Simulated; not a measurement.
# Phonons of Ir under compression and expansion

Iridium (Ir), cubic, space group Fm3̄m (No. 225), with a = 3.830 Å. Phonons computed with PBEsol in the unnamed code at this volume V and at 0.97 and 1.03 V.

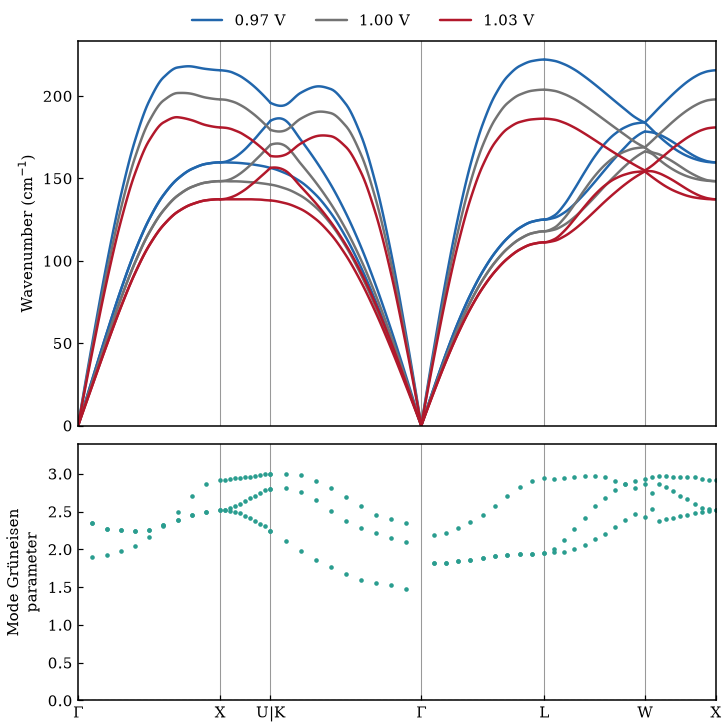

From 97 to 103 % of the volume the highest frequency goes from 222 cm⁻¹ to 187 cm⁻¹. Every branch softens as the crystal expands. The lower panel gives the mode Grüneisen parameters, −d ln ω / d ln V, one dot for each branch and wavevector. Their median on this path is 2.48.

Measured cost of this study's runs, whether or not they are used above (unnamed code, PBEsol, Ir, 1 atom, cutoff 420 eV), all on 4 threads of Arm Neoverse V2, shared host:

| run | k-mesh | q-mesh | runs | wall time |
| --- | --- | --- | --- | --- |
| SCF | 8×8×8 | – | 1 | 0.33 s |
| cell relaxation | 18×18×18 | – | 1 | 2.4 s |
| cell relaxation | 20×20×20 | – | 1 | 3.1 s |
| DFPT phonons | 20×20×20 | 4×4×4 | 3 | 1.9 to 2.1 min each |
| SCF | 20×20×20 | – | 2 | 0.8 to 0.82 s each |
